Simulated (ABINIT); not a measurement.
## A GW chain in ABINIT: SnS2 (Berndtite-2T)

How does a plane-wave GW calculation on SnS2 (Berndtite-2T) run from the first input to the gap?

Program: ABINIT 10.8.3. Level of theory: LDA and many-body steps on it, plane waves. Results are calculated unless marked as measured.

The database entry behind the starting cell differs from later determinations by our own check (c about 0.5 % short), so it need not match the best structure at ambient conditions.

## Step 1: The structure

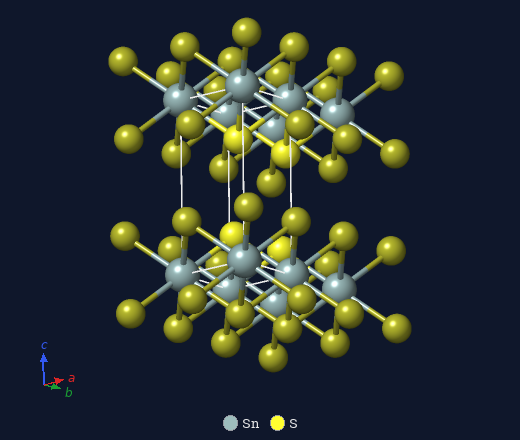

The starting structure, seen slightly off an axis (tin teal, sulfur yellow). 1×2×1 cells are drawn. Some periodic images of atoms are drawn too.

The cell and positions come from the Crystallography Open Database and are kept as given unless a step says otherwise.

## Step 2: Ground state

This step: ABINIT 10.8.3; DFT, LDA, plane waves, norm-conserving pseudopotentials.

The ground-state density comes first.

Contents of run.abi:

```
acell 3*1.0 Angstrom
rprim 
  3.639000000016 -0.000000000004 0.000000000000
  -1.819500000005 3.151466444388 0.000000000000
  0.000000000000 0.000000000000 5.868000000000
ntypat 2
znucl 50 16
natom 3
typat 1 2 2
xred 
  0.000000000000 0.000000000000 0.000000000000
  0.333333333333 0.666666666667 0.250000000000
  0.666666666667 0.333333333333 0.750000000000
pp_dirpath "pseudos"
pseudos "Sn.upf, S.upf"
ecut 38
ngkpt 6 6 4
nshiftk 1
shiftk 0 0 0
kptopt 1
chksymbreak 0
nband 22
occopt 1
tolvrs 1e-10
nstep 60
prtwf 0
indata_prefix "in"
outdata_prefix "out"
tmpdata_prefix "tmp"
```

Run with:

```sh
OMP_NUM_THREADS=1 mpirun -n 8 abinit run.abi > log
```

Numbers of over 12 decimals in the logs are rounded to 6 here.

What it wrote:

```text
.Version 10.8.3 of ABINIT. v10.8.2 released Aug 2026.

 Symmetries : space group P-3 m 1 (#164); Bravais hP (primitive hexag.)
================================================================================
 Values of the parameters that define the memory need of the present run
     intxc =       0    ionmov =       0      iscf =       7    lmnmax =       6
     lnmax =       6     mgfft =      64  mpssoang =       3    mqgrid =    3078
     natom =       3  nloc_mem =       1    nspden =       1   nspinor =       1
    nsppol =       1      nsym =      12    n1xccc =    2501    ntypat =       2
    occopt =       1   xclevel =       1
-    mband =          22        mffmem =           1         mkmem =           3
       mpw =        5137          nfft =      102400          nkpt =          24
================================================================================
  Rough estimation (10% accuracy) of disk space for files :
================================================================================

--------------------------------------------------------------------------------
------------- Echo of variables that govern the present computation ------------
--------------------------------------------------------------------------------
 -outvars: echo values of preprocessed input variables --------
            acell      1.8897261259E+00  1.8897261259E+00  1.8897261259E+00 Bohr

      chksymbreak           0
             ecut      3.80000000E+01 Hartree
-          fftalg         312

              ixc       -1012
              kpt      0.00000000E+00  0.00000000E+00  0.00000000E+00
                       1.66666667E-01  0.00000000E+00  0.00000000E+00
                       3.33333333E-01  0.00000000E+00  0.00000000E+00
                       5.00000000E-01  0.00000000E+00  0.00000000E+00
                       1.66666667E-01  1.66666667E-01  0.00000000E+00
                       3.33333333E-01  1.66666667E-01  0.00000000E+00
                       3.33333333E-01  3.33333333E-01  0.00000000E+00
                       0.00000000E+00  0.00000000E+00  2.50000000E-01
                       1.66666667E-01  0.00000000E+00  2.50000000E-01
   [... 13 further rows ...]
                       3.33333333E-01  1.66666667E-01  5.00000000E-01
                       3.33333333E-01  3.33333333E-01  5.00000000E-01
         kptrlatt        6    0    0      0    6    0      0    0    4
          kptrlen      4.12602802E+01
P           mkmem           3
            natom           3
            nband          22
            ngfft          40      40      64
             nkpt          24
            nstep          60
             nsym          12
           ntypat           2
              occ      2.000000  2.000000  2.000000  2.000000  2.000000  2.000000
                       2.000000  2.000000  2.000000  2.000000  2.000000  2.000000
                       2.000000  2.000000  2.000000  2.000000  2.000000  0.000000
                       0.000000  0.000000  0.000000  0.000000
            prtwf           0
            rprim      3.6390000000E+00 -4.0000000000E-12  0.0000000000E+00
[...]
spgroup         164

           tolvrs      1.00000000E-10

             xred      0.0000000000E+00  0.0000000000E+00  0.0000000000E+00
[...]
znucl       50.00000   16.00000

================================================================================

 chkinp: Checking input parameters for consistency.

================================================================================
== DATASET  1 ==================================================================
-   mpi_nproc: 8, omp_nthreads: 1 (-1 if OMP is not activated)

--- !DatasetInfo
iteration_state: {dtset: 1, }
dimensions: {natom: 3, nkpt: 24, mband: 22, nsppol: 1, nspinor: 1, nspden: 1, mpw: 5137, }
cutoff_energies: {ecut:  38.0, pawecutdg:  -1.0, }
electrons: {nelect:   3.40000000E+01, charge:   0.00000000E+00, occopt:   1.00000000E+00, tsmear:   1.00000000E-02, }

 Real(R)+Recip(G) space primitive vectors, cartesian coordinates (Bohr,Bohr^-1):
 R(1)=  6.8767134  0.0000000  0.0000000  G(1)=  0.1454183  0.0839573  0.0000000
 R(2)= -3.4383567  5.9554085  0.0000000  G(2)=  0.0000000  0.1679146  0.0000000
 R(3)=  0.0000000  0.0000000 11.0889129  G(3)=  0.0000000  0.0000000  0.0901802
 Unit cell volume ucvol=  4.5413131E+02 bohr^3
 Angles (23,13,12)=  9.00000000E+01  9.00000000E+01  1.20000000E+02 degrees

 getcut: wavevector=  0.0000  0.0000  0.0000  ngfft=  40  40  64
         ecut(hartree)=     38.000   => boxcut(ratio)=   2.07986

--- Pseudopotential description ------------------------------------------------
- Sn Generated using ONCVPSP code by D. R. Hamann
- 50.00000  22.00000  180309                  znucl, zion, pspdat
12 -1012 2 -1 1608                            pspcod,pspxc,lmax,lloc,mmax
     nproj     2     2     2
  pspatm : epsatm=   27.51067946
         --- l  ekb(1:nproj) -->
[...]
pspatm: atomic psp has been read  and splines computed

- S Generated using ONCVPSP code by D. R. Hamann
- 16.00000   6.00000  180309                  znucl, zion, pspdat
12 -1012 2 -1 1132                            pspcod,pspxc,lmax,lloc,mmax
     nproj     2     2     2
  pspatm : epsatm=    8.64647033
         --- l  ekb(1:nproj) -->
[...]
pspatm: atomic psp has been read  and splines computed

   1.52332308E+03                                ecore*ucvol(ha*bohr**3)
--------------------------------------------------------------------------------

_setup2: Arith. and geom. avg. npw (full set) are    5081.979    5081.955

================================================================================

--- !BeginCycle
iteration_state: {dtset: 1, }
solver: {iscf: 7, nstep: 60, nline: 4, wfoptalg: 0, }
tolerances: {tolvrs: 1.00E-10, }

     iter   Etot(hartree)      deltaE(h)  residm     vres2
 ETOT  1  -243.14732806437    -2.431E+02 3.495E-01 3.006E+02
 ETOT  2  -243.63675502134    -4.894E-01 1.898E-02 7.299E+01
 ETOT  3  -243.64473923721    -7.984E-03 8.019E-03 7.657E-01
 ETOT  4  -243.64479361274    -5.438E-05 3.335E-03 3.727E-02
 ETOT  5  -243.64479704691    -3.434E-06 3.188E-03 3.444E-03
 ETOT  6  -243.64479830187    -1.255E-06 5.236E-04 3.074E-05
 ETOT  7  -243.64479830453    -2.668E-09 7.961E-04 2.126E-05
 ETOT  8  -243.64479830615    -1.615E-09 9.090E-05 1.573E-07
 ETOT  9  -243.64479830613     1.626E-11 1.429E-04 1.189E-09
 ETOT 10  -243.64479830613    -1.791E-12 3.793E-05 8.581E-11

 At SCF step   10       vres2   =  8.58E-11 < tolvrs=  1.00E-10 =>converged.

 Cartesian components of stress tensor (hartree/bohr^3)
  sigma(1 1)=  2.06160701E-04  sigma(3 2)=  0.00000000E+00
  sigma(2 2)=  2.06160701E-04  sigma(3 1)=  0.00000000E+00
  sigma(3 3)=  2.13386692E-04  sigma(2 1)=  1.11799143E-15

--- !ResultsGS
iteration_state: {dtset: 1, }
comment   : Summary of ground state results
lattice_vectors:
- [  6.8767134,  -0.0000000,   0.0000000, ]
- [ -3.4383567,   5.9554085,   0.0000000, ]
- [  0.0000000,   0.0000000,  11.0889129, ]
lattice_lengths: [   6.87671,    6.87671,   11.08891, ]
lattice_angles: [ 90.000,  90.000, 120.000, ] # degrees, (23, 13, 12)
lattice_volume:   4.5413131E+02
convergence: {deltae: -1.791E-12, res2:  8.581E-11, residm:  3.793E-05, diffor: null, }
etotal    :  -2.43644798E+02
entropy   :   0.00000000E+00
fermie    :   1.71947072E-01
cartesian_stress_tensor: # hartree/bohr^3
- [  2.06160701E-04,   1.11799143E-15,   0.00000000E+00, ]
- [  1.11799143E-15,   2.06160701E-04,   0.00000000E+00, ]
- [  0.00000000E+00,   0.00000000E+00,   2.13386692E-04, ]
pressure_GPa:  -6.1363E+00
xred      :
- [  0.0000E+00,   0.0000E+00,   0.0000E+00, Sn]
- [  3.3333E-01,   6.6667E-01,   2.5000E-01,  S]
- [  6.6667E-01,   3.3333E-01,   7.5000E-01,  S]
cartesian_forces: # hartree/bohr
- [  8.15749799E-31,  -5.18070702E-30,  -0.00000000E+00, ]
- [  6.93387329E-30,   6.82911380E-30,   7.36435569E-05, ]
- [ -7.74962309E-30,  -1.64840678E-30,  -7.36435569E-05, ]
force_length_stats: {min:   5.24453744E-30, max:   7.36435569E-05, mean:   4.90957046E-05, }

 Integrated electronic density in atomic spheres:
 ------------------------------------------------
 Atom  Sphere_radius  Integrated_density
[...]
2        2.00000          3.85715620
    3        2.00000          3.85715620
================================================================================

 ----iterations are completed or convergence reached----

 Mean square residual over all n,k,spin=   18.391E-08; max=  37.926E-06
 reduced coordinates (array xred) for    3 atoms
       0.000000000000      0.000000000000      0.000000000000
       0.333333333333      0.666666666667      0.250000000000
       0.666666666667      0.333333333333      0.750000000000
 rms dE/dt=  3.8496E-04; max dE/dt=  8.1663E-04; dE/dt below (all hartree)
    1       0.000000000000      0.000000000000      0.000000000000
    2      -0.000000000000     -0.000000000000     -0.000816626989
    3       0.000000000000     -0.000000000000      0.000816626989

 cartesian coordinates (angstrom) at end:
    1      0.000000     0.000000     0.000000
    2      2e-12     2.100978     1.467000
    3      1.819500     1.050489     4.401000

 cartesian forces (hartree/bohr) at end:
    1      0.000000    -0.000000    -0.000000
    2      0.000000     0.000000     7.36436e-05
    3     -0.000000    -0.000000    -7.36436e-05
 frms,max,avg= 3.4715906E-05 7.3643557E-05   0.000E+00  0.000E+00  0.000E+00 h/b

 cartesian forces (eV/Angstrom) at end:
    1      0.000000    -0.000000    -0.000000
    2      0.000000     0.000000     0.0037869
    3     -0.000000    -0.000000    -0.0037869
 frms,max,avg= 1.7851636E-03 3.7869040E-03   0.000E+00  0.000E+00  0.000E+00 e/A
 length scales=  1.889726125908  1.889726125908  1.889726125908 bohr
              =  1.000000000000  1.000000000000  1.000000000000 angstroms
 prteigrs : about to open file out_EIG
 Fermi (or HOMO) energy (hartree) =   0.17195   Average Vxc (hartree)=  -0.37695
 Eigenvalues (hartree) for nkpt=  24  k points:
 kpt#   1, nband= 22, wtk=  0.00694, kpt=  0.0000  0.0000  0.0000 (reduced coord)
  -4.55288   -2.93252   -2.93252   -2.93227   -0.59677   -0.59677   -0.59483   -0.59384
  -0.59384   -0.33940   -0.26043   -0.04064    0.14707    0.14707    0.15794    0.15794
   0.17195    0.23508    0.29847    0.36542    0.36542    0.49470
 prteigrs : prtvol=0 or 1, do not print more k-points.

--- !EnergyTerms
iteration_state     : {dtset: 1, }
comment             : Components of total free energy in Hartree
kinetic             :  8.47731570640158E+01
hartree             :  1.00315748273630E+02
xc                  : -3.31594956438772E+01
Ewald energy        : -1.11605022302957E+02
psp_core            :  3.35436697286775E+00
local_psp           : -2.83735517091652E+02
non_local_psp       : -3.58803557816227E+00
total_energy        : -2.43644798306134E+02
total_energy_eV     : -6.62991271353236E+03
band_energy         : -3.28612212849181E+01

 Cartesian components of stress tensor (hartree/bohr^3)
  sigma(1 1)=  2.06160701E-04  sigma(3 2)=  0.00000000E+00
  sigma(2 2)=  2.06160701E-04  sigma(3 1)=  0.00000000E+00
  sigma(3 3)=  2.13386692E-04  sigma(2 1)=  1.11799143E-15

-Cartesian components of stress tensor (GPa)         [Pressure= -6.1363E+00 GPa]
- sigma(1 1)=  6.06545722E+00  sigma(3 2)=  0.00000000E+00
- sigma(2 2)=  6.06545722E+00  sigma(3 1)=  0.00000000E+00
- sigma(3 3)=  6.27805323E+00  sigma(2 1)=  3.28924436E-11

== END DATASET(S) ==============================================================
================================================================================

 -outvars: echo values of variables after computation  --------
           etotal     -2.4364479831E+02
            nband          22
             nkpt          24
          spgroup         164
 [... the other variables as echoed above ...]

 Calculation completed.
```

The job ended after 12 s (8 MPI ranks of Arm Neoverse V2, shared host; peak memory 0.66 GiB).

Numbers from this step:

```
total energy               : -6629.9127 eV
gap                        : 1.276 eV
k of the valence top       : 0, 0, 0
k of the conduction bottom : 0.5, 0, 0.25
least direct gap           : 1.718 eV
pressure                   : -6.136 GPa
```

The gap is indirect, with the least direct gap 0.44 eV higher.

The cutoff was set for levels, not for stress, so the pressure can be off by some GPa.

(Part 1 of 3 ends here.)

[Paths, hosts, dates, memory and timing lines, banners, echoed tables and standing remarks are left out of the program output.]

[Logs are printed without paths, hosts, clocks, repeated set-up lines and the standing remarks that a program may print on its own settings, such as how far it seeks lower states.]

[Runs of the session that timed out or met a known fault of the program may be left out.]

[Hosts, paths, dates, database ids (printed as entryN), source tags and the programs' standing remarks are cut or masked in the printed files.]

[G0W0 gaps are taken among the corrected bands and points alone; a level outside them can change the order at an edge.]

[Where the unnamed code stands beside ABINIT at settings called matched, ABINIT's density can come from a denser mesh and the files from another edition; pairs whose starting gaps differed by over 0.03 eV were left out, so agreement reads better than it is.]
